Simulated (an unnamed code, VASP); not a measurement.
**SiC (Moissanite 3C) in two plane-wave programs**

One calculation is typed for both programs; each brings its own data sets and cutoff. How far apart do they land?

Program: the unnamed code. Level of theory: plane waves, with VASP 6.6.1 beside it; single point at LDA and band structure at LDA. Results are calculated unless marked as measured.

### Step 1. The starting structure

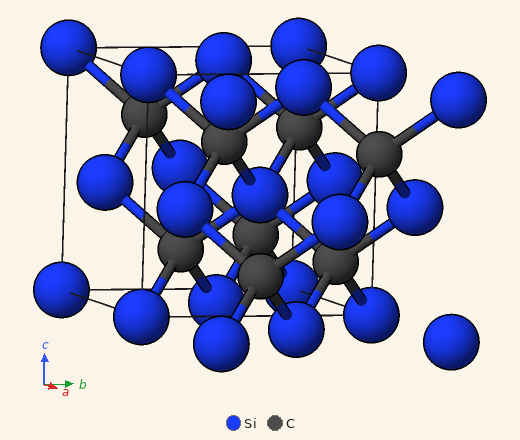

The starting structure, seen slightly off an axis (silicon blue, carbon dark grey). 2×1×1 cells are drawn. This picture shows the conventional cell, with its axes. Bonds to atoms that aren't drawn are left out. Some periodic images of atoms are drawn too.

### Step 2. VASP: single point, LDA

A single point gives forces, pressure and levels at one fixed geometry, so differences don't come from the geometry; what else differs is listed under the comparison.

Lines of VASP's logs that name or quote its potential files are left out.

File INCAR:

```
SYSTEM = SiC
PREC = Accurate
ENCUT = 520
EDIFF = 1E-06
NELM = 100
ISMEAR = -1
SIGMA = 0.05
LREAL = .FALSE.
ALGO = Normal
GGA = CA
NBANDS = 10
LORBIT = 11
LWAVE = .FALSE.
LCHARG = .FALSE.
KPAR = 2
ISIF = 2
```

File POSCAR:

```
SiC
1.0
    0.0000000000      2.1790000000      2.1790000000
    2.1790000000      0.0000000000      2.1790000000
    2.1790000000      2.1790000000      0.0000000000
Si C
1 1
Direct
    0.0000000000      0.0000000000      0.0000000000
    0.2500000000      0.2500000000      0.2500000000
```

File KPOINTS:

```
Automatic mesh
0
Gamma
10 10 10
0 0 0
```

Potentials, in the order of the species: Si and C (LDA family, release 64).

Launch:

```console
$ mpirun -np 2 vasp_std
```

Numbers of over 12 decimals in the logs are rounded to 6 here.

Log:

```text
[banner, memory and clock lines left out]
running    2 mpi-ranks, on    1 nodes
 distrk:  each k-point on    1 cores,    2 groups
 distr:  one band on    1 cores,    1 groups

 POSCAR found type information on POSCAR SiC
 POSCAR found :  2 types and       2 ions
 LDA part: xc-table for (Slater(with rela. corr.)+CA(PZ))
 , standard interpolation
 POSCAR, INCAR and KPOINTS ok, starting setup
 FFT: planning ... GRIDC
 FFT: planning ... GRID_SOFT
 FFT: planning ... GRID
 WAVECAR not read
 entering main loop
       N       E                     dE             d eps       ncg     rms          rms(c)
DAV:   1     0.895538770962E+00    0.89554E+00   -0.40813E+03  1004   0.678E+02
DAV:   2    -0.180994650167E+02   -0.18995E+02   -0.18115E+02  1234   0.112E+02
DAV:   3    -0.186699900842E+02   -0.57053E+00   -0.56966E+00  1112   0.161E+01
DAV:   4    -0.186723583605E+02   -0.23683E-02   -0.23680E-02  1104   0.131E+00
DAV:   5    -0.186723696470E+02   -0.11286E-04   -0.11286E-04  1090   0.826E-02    0.906E+00
DAV:   6    -0.167280525324E+02    0.19443E+01   -0.75077E+00   980   0.131E+01    0.398E+00
DAV:   7    -0.166587833563E+02    0.69269E-01   -0.36675E-01  1098   0.381E+00    0.179E+00
DAV:   8    -0.166382944065E+02    0.20489E-01   -0.26705E-02   998   0.106E+00    0.177E-01
DAV:   9    -0.166379295924E+02    0.36481E-03   -0.17949E-03  1146   0.246E-01    0.949E-02
DAV:  10    -0.166379445318E+02   -0.14939E-04   -0.11528E-04  1010   0.713E-02    0.315E-02
DAV:  11    -0.166379447564E+02   -0.22461E-06   -0.37999E-06  1076   0.127E-02
   1 F= -.16637945E+02 E0= -.16637945E+02  d E =-.278121E-07
```

Hardware: 2 MPI ranks of Intel Xeon Platinum 8559C (Emerald Rapids), shared host.

OUTCAR, selected parts (step 2):

```text
ion  position               nearest neighbor table
   1  0.000  0.000  0.000-   2 1.89   2 1.89   2 1.89   2 1.89
   2  0.250  0.250  0.250-   1 1.89   1 1.89   1 1.89   1 1.89

  LATTYP: Found a face centered cubic cell.
 ALAT       =     4.3580000000

 Subroutine GETGRP returns: Found 24 space group operations
 (whereof 24 operations were pure point group operations)

The static configuration has the point symmetry T_d .

 Found     47 irreducible k-points:

   k-points           NKPTS =     47   k-points in BZ     NKDIM =     47   number of bands    NBANDS=     10

   dimension x,y,z NGX =    24 NGY =   24 NGZ =   24
   dimension x,y,z NGXF=    48 NGYF=   48 NGZF=   48

   ENCUT  =  520.0 eV  38.22 Ry    6.18 a.u.   5.73  5.73  5.73*2*pi/ulx,y,z

   NELECT =       8.0000    total number of electrons

 k-points in reciprocal lattice and weights: Automatic mesh
   0.00000000  0.00000000  0.00000000       0.001
   0.10000000  0.00000000  0.00000000       0.008
   0.20000000  0.00000000  0.00000000       0.008
   0.30000000  0.00000000  0.00000000       0.008
   0.40000000  0.00000000  0.00000000       0.008
   0.50000000  0.00000000  0.00000000       0.004
   0.10000000  0.10000000  0.00000000       0.006
   0.20000000  0.10000000  0.00000000       0.024
   0.30000000  0.10000000  0.00000000       0.024
[...]
-0.30000000  0.40000000  0.20000000       0.024
  -0.30000000  0.50000000  0.20000000       0.012

 average (electrostatic) potential at core
       1 -81.9341       2 -49.0312

 E-fermi :   8.7333

 k-point     1 :       0.0000    0.0000    0.0000
  band No.  band energies     occupation
      1      -7.2541      2.00000
      2       8.0617      2.00000
      3       8.0617      2.00000
      4       8.0617      2.00000
      5      14.3534      0.00000
      6      15.2534      0.00000
      7      15.2534      0.00000
      8      15.2534      0.00000
      9      22.5211      0.00000
    ...

 k-point     2 :       0.1000    0.0000    0.0000
  band No.  band energies     occupation
      1      -7.0581      2.00000
      2       7.0635      2.00000
      3       7.9272      2.00000
      4       7.9272      2.00000
      5      14.5607      0.00000
      6      15.4956      0.00000
      7      15.4956      0.00000
      8      15.5562      0.00000
      9      21.5590      0.00000
    ...

 k-point     3 :       0.2000    0.0000    0.0000
  band No.  band energies     occupation
      1      -6.4782      2.00000
      2       4.9538      2.00000
      3       7.6191      2.00000
      4       7.6191      2.00000
      5      14.2226      0.00000
      6      15.8557      0.00000
      7      15.8557      0.00000
      8      16.7612      0.00000
      9      20.8854      0.00000
    ...

  Total       -0.5195290     -0.5195290     -0.5195290      0.0000000      0.0000000     -0.0000000
  in kB      -40.2270985    -40.2270985    -40.2270985      0.0000000      0.0000000     -0.0000000
  external PRESSURE =     -40.2270985 kB  Pullay stress =       0.0000000 kB

  energy-cutoff  :      520.00
  volume of cell :       20.69
      direct lattice vectors                 reciprocal lattice vectors
     0.000000000  2.179000000  2.179000000    -0.229463056  0.229463056  0.229463056
     2.179000000  0.000000000  2.179000000     0.229463056 -0.229463056  0.229463056
     2.179000000  2.179000000  0.000000000     0.229463056  0.229463056 -0.229463056

 POSITION                                       TOTAL-FORCE (eV/Angst)
 -----------------------------------------------------------------------------------
      0.00000      0.00000      0.00000        -0.000000     -0.000000     -0.000000
      1.08950      1.08950      1.08950         0.000000      0.000000      0.000000
 -----------------------------------------------------------------------------------
    total drift:                                0.000000      0.000000      0.000000

  FREE ENERGIE OF THE ION-ELECTRON SYSTEM (eV)
  ---------------------------------------------------
  free  energy   TOTEN  =       -16.6379447564 eV

  energy  without entropy=      -16.6379447286  energy(sigma->0) =      -16.63794474

 total charge
# of ion       s       p       d       tot
------------------------------------------
    1        0.713   0.983   0.000   1.695
    2        0.828   1.710   0.000   2.538
--------------------------------------------------
tot          1.541   2.693   0.000   4.233

[... 3 further parts left out ...]
```

The run ends at a pressure of -4.02 GPa.

### Step 3. The unnamed code: single point, LDA

The unnamed code runs on its default PAW (the set named soft_2) files.

The same cell, functional (in two slightly different forms), mesh and smearing now go to the unnamed code, which takes its cutoff from its data sets.

File input.yaml:

```yaml
crystal:
  lattice:
    - [0.0, 2.179, 2.179]
    - [2.179, 0.0, 2.179]
    - [2.179, 2.179, 0.0]
  atoms:
    - { symbol: Si, position: [0.0, 0.0, 0.0] }
    - { symbol: C, position: [0.25, 0.25, 0.25] }
hamiltonian:
  xc: lda
  pseudopotentials: { kind: paw }
kpoints:
  mp_grid: { grid: [10, 10, 10] }
scf:
  occupations: { method: fermi_dirac, width: 0.05 }
  n_extra_bands: 4
output:
  forces: true
  stress: true
  eigenvalues: true
```

Launch:

```console
$ dft run input.yaml --threads 2 --pin off --max-ram 4608MiB --backend cpu --events-out ev --progress --plain --runs-dir out
```

Log:

```text
scf.n_extra_bands = 4 over 4 filled bands (N_el = 8.0): the run solves 8 bands
Engine: dft, aarch64-unknown-linux-gnu
Pseudopotentials: kind: paw
Pseudopotential: Si, paw, valence charge 4, recommended cutoff 420 eV (normal), Si.paw
Pseudopotential: C, paw, valence charge 4, recommended cutoff 420 eV (normal), C.paw
Functional definition: SPW92
  exchange = slater_x
  correlation = pw_c
Crystal: 2 atoms, lattice volume = 20.692 Å³
Basis set: ecut = 420 eV, 411 PW (Γ)
Bands: 8, of which v1, the nominal top of the filled ones, is band 4 counted from 1 (3 counted from 0)
Symmetry: 24 space group operations
Space group: F-43m (ITA 216), of the structure as read, at distance tolerance 2.7e-5 Å
k-points: 47 of 1000 (time reversal used)
Non-local potential: Si, projectors of the file, l = 0: 2, l = 1: 2, l = 2: 2
Non-local potential: C, projectors of the file, l = 0: 2, l = 1: 2, l = 2: 1
PAW form: soft (Blöchl's): semilocal exchange-correlation on the pseudo side does not see the compensation charge
PAW frozen core: Si, regenerated for the run's functional, and the local potential with it (the file was generated under x = pbe(κ = 0.804, μ = 0.219515), c = pbe(β = 0.066725))
PAW frozen core: C, regenerated for the run's functional, and the local potential with it (the file was generated under x = pbe(κ = 0.804, μ = 0.219515), c = pbe(β = 0.066725))
PAW one-centre angular grid: Si, 110 points (default); XC on 64 Gauss nodes
PAW one-centre angular grid: C, 110 points (default); XC on 64 Gauss nodes
Initial density: superposition of atomic densities (neutral atoms: chi_scale 0, normalization atom), corrected by the library's trained network
Initial wavefunctions: pseudopotential atomic-orbital guess
Functional: x = slater, c = lda
SCF iter   1: F=—  HF=-852.198663 eV  |F-HF|=—  |Δ(HF+E_count)|=         —  Δρ=7.66e-3  dr2=1.27e-2  ethr=1.77e-3  ⟨swp⟩=5.6  Hψ=3098  notcnv=0
preconditioner: auto → none  [insulator: Δε(μ)=1.242 eV  Ē_g=13.884 eV  σ=0.050 eV  W_gap=1.00  n_scr=0 (ndim 8)  ℏωp=23.1 eV  f_vac=0.000  D(μ)=0.00/eV (n_scr^D=0)  ε∞_Penn≈3.8]
SCF iter   2: F=—  HF=-852.195226 eV  |F-HF|=—  |Δ(HF+E_count)|=   3.44e-3  Δρ=3.56e-3  dr2=1.31e-3  ethr=1.58e-4  ⟨swp⟩=2.3  Hψ=970  notcnv=0
SCF iter   3: F=—  HF=-852.194872 eV  |F-HF|=—  |Δ(HF+E_count)|=   3.53e-4  Δρ=1.48e-3  dr2=1.79e-4  ethr=1.63e-5  ⟨swp⟩=2.5  Hψ=540  notcnv=0
SCF iter   4: F=—  HF=-852.194828 eV  |F-HF|=—  |Δ(HF+E_count)|=   4.43e-5  Δρ=2.42e-4  dr2=5.27e-6  ethr=2.24e-6  ⟨swp⟩=1.0  Hψ=376  notcnv=0
SCF iter   5: F=—  HF=-852.194827 eV  |F-HF|=—  |Δ(HF+E_count)|=   7.85e-7  Δρ=1.16e-5  dr2=1.16e-8  ethr=6.58e-8  ⟨swp⟩=1.8  Hψ=489  notcnv=0
SCF iter   6: F=-852.194827 eV  HF=-852.194827 eV  |F-HF|=6.05e-11  |Δ(HF+E_count)|=   5.46e-9  Δρ=1.60e-6  dr2=1.98e-10  ethr=1.45e-10  ⟨swp⟩=1.9  Hψ=1221  notcnv=0
SCF 1 converged in 6 iterations: F = -852.194827 eV  dr2 = 1.98e-10
  greatest PAW one-centre occupation: 0.637 electrons in one spin orbital (limit 2), on the C atom at site 1 (counted from 0), in its partial waves of l = 0
SCF converged after 6 iterations
Free energy (F): -852.194827 eV
Harris-Foulkes:  -852.194827 eV  (|F-HF|=6.05e-11)
Internal energy: -852.194827 eV  (E = F + TS)
E sigma→0 (E₀):  -852.194827 eV
Entropy (-TS):   -0.000000 eV (-0.000 meV/atom)
Fermi energy:    9.921861 eV
--- Per-component energies (eV) ---
  E_band       = 27.043659
  E_kinetic    = 135.699897
  E_local      = -106.257697  (includes V_loc(G=0)·N_el)
  E_nonlocal   = 53.909610
  E_hartree    = 31.770560
  E_xc         = -104.702948
  E_vxc        = -109.364307  (∫ρ·V_xc dr)
  E_paw        = -577.977644  (= ΣΔE_a)
  E_vpaw       = -10.484904  (= ΣTr[D̂ρ^β])
  E_aug_tail   = 0.000012  (compensation charges beyond the density's cutoff)
  E_ewald      = -284.783780
  E_core_change = 0.147163  (= ΣΔE_core)
  E_smearing   = -0.000000  (= −TS)
  E_closure    = 0.000000  (closes the sum)
  Σ components = -852.194827   (vs F -852.194827, Δ=0.00e0)
--- Forces (eV/Å), atoms counted from 1 ---
  atom   1  Si     0.00000000    -0.00000000     0.00000000
  atom   2  C     -0.00000000     0.00000000    -0.00000000
  max |Σ_I F_I| component: 1.11e-16 eV/Å
--- Stress (GPa, compression-positive) ---
       -4.424049       0.000000      -0.000000
       -0.000000      -4.424049       0.000000
       -0.000000       0.000000      -4.424049
  P = ⅓ Tr σ = -4.4240 GPa (-44.240 kbar)
--- Band table (eV; the first three rows and the last of 47) ---
  k-point 0: bands = ["-6.0747", "9.2440", "9.2440", "9.2440", "15.5111", "16.4432", "16.4432", "16.4432"]
  k-point 1: bands = ["-5.8787", "8.2459", "9.1096", "9.1096", "15.7288", "16.6851", "16.6851", "16.7355"]
  k-point 2: bands = ["-5.2987", "6.1356", "8.8015", "8.8015", "15.3977", "17.0450", "17.0450", "17.9332"]
  k-point 46: bands = ["-0.7549", "2.0945", "4.4221", "4.6509", "13.8663", "17.1709", "19.1833", "20.2908"]
```

Elapsed: 1.1 s, on 2 threads of Arm Neoverse N1, shared host; peak memory 0.26 GiB; 1.9 s of CPU time.

The run ends at a pressure of -4.42 GPa.

### Step 4. Comparison

Known differences besides the PAW data sets themselves: the two LDA forms differ slightly; the cutoff is 420 eV in the unnamed code and 520 eV in VASP; the unnamed code makes its cores anew for this functional, VASP keeps those of its LDA data sets. Total energies have different zeros and are not compared.

Both answers:

```
              quantity  unnamed  VASP  difference
        pressure (GPa)   -4.42  -4.02       -0.40
gap on the k mesh (eV)   1.317  1.304      +0.013
```

The unnamed code's pressure holds a Pulay correction of 0.40 GPa; VASP's holds none.

### Step 5. The unnamed code: band structure, LDA

The same path points are solved in both programs, so levels can be compared one by one.

The cell comes out of the VASP series on this material, whose earlier steps may have relaxed, scaled or displaced it; both programs get it as it stands.

File input.yaml:

```yaml
crystal:
  lattice:
    - [0.0, 2.179, 2.179]
    - [2.179, 0.0, 2.179]
    - [2.179, 2.179, 0.0]
  atoms:
    - { symbol: Si, position: [0.022997, -0.024471, -0.002805] }
    - { symbol: C, position: [0.283053, 0.245, 0.241904] }
hamiltonian:
  xc: lda
  pseudopotentials: { kind: paw }
kpoints:
  mp_grid: { grid: [9, 9, 9] }
  band_path:
    path:
      - [0.0, 0.0, 0.0]
      - [0.16667, 0.0, 0.16667]
      - [0.33333, 0.0, 0.33333]
      - [0.5, 0.0, 0.5]
      - [0.5, 0.08333, 0.58333]
      - [0.5, 0.18333, 0.68333]
      - [0.5, 0.25, 0.75]
      - [0.45, 0.3, 0.75]
      - [0.40833, 0.34167, 0.75]
      - [0.35, 0.35, 0.7]
      - [0.225, 0.225, 0.45]
      - [0.075, 0.075, 0.15]
      - [0.03333, 0.03333, 0.03333]
      - [0.23333, 0.23333, 0.23333]
      - [0.4, 0.4, 0.4]
      - [0.51667, 0.46667, 0.51667]
      - [0.55833, 0.38333, 0.55833]
      - [0.60833, 0.28333, 0.60833]
      - [0.60833, 0.25, 0.64167]
      - [0.55833, 0.25, 0.69167]
      - [0.51667, 0.25, 0.73333]
      - [0.5, 0.3, 0.7]
      - [0.5, 0.38333, 0.61667]
      - [0.5, 0.48333, 0.51667]
      - [0.475, 0.475, 0.55]
      - [0.425, 0.425, 0.65]
      - [0.38333, 0.38333, 0.73333]
      - [0.59167, 0.18333, 0.59167]
      - [0.55, 0.1, 0.55]
      - [0.5, 0.0, 0.5]
    npoints: 1
scf:
  occupations: { method: fermi_dirac, width: 0.05 }
  n_extra_bands: 7
output:
  forces: true
  stress: true
  eigenvalues: true
```

Log:

```text
[...]
Crystal: 2 atoms, lattice volume = 20.692 Å³
Basis set: ecut = 420 eV, 411 PW (Γ)
Bands: 11, of which v1, the nominal top of the filled ones, is band 4 counted from 1 (3 counted from 0)
Symmetry: 1 space group operations
[...]
k-points: 365 of 729 (time reversal used)
[...]
--- Band table (eV; the first three rows and the last of 365) ---
  k-point 0: bands = [-6.0783, 8.9094, 9.2111, 9.5878, 15.4847, 16.3192, 16.4476, 16.5934, ... 3 higher]
  k-point 1: bands = [-5.8368, 8.0666, 8.7688, 9.3420, 15.6933, 16.5249, 16.8465, 16.9512, ... 3 higher]
  k-point 2: bands = [-5.1258, 5.6505, 8.4218, 8.9780, 15.2630, 16.8105, 17.3148, 18.1788, ... 3 higher]
  k-point 364: bands = [-2.2859, 0.8431, 7.3234, 7.8468, 14.7140, 16.1253, 17.2935, 19.8919, ... 3 higher]
[key lines of the parts left out:]
SCF converged after 6 iterations
Free energy (F): -852.146986 eV
Fermi energy:    10.099905 eV
P = ⅓ Tr σ = -3.8320 GPa (-38.320 kbar)
```

The job ended after 10 s (2 threads; peak memory 0.38 GiB).

[end of part 1 of 2]

[Lines on the potential files, build, host, timing and source positions are cut from VASP's logs without a mark.]

[Logs are printed without paths, hosts, clocks, repeated set-up lines and the standing remarks that a program may print on its own settings, such as how far it seeks lower states.]

[Hosts, paths, dates, database ids (printed as entryN), source tags and the programs' standing remarks are cut or masked in the printed files.]
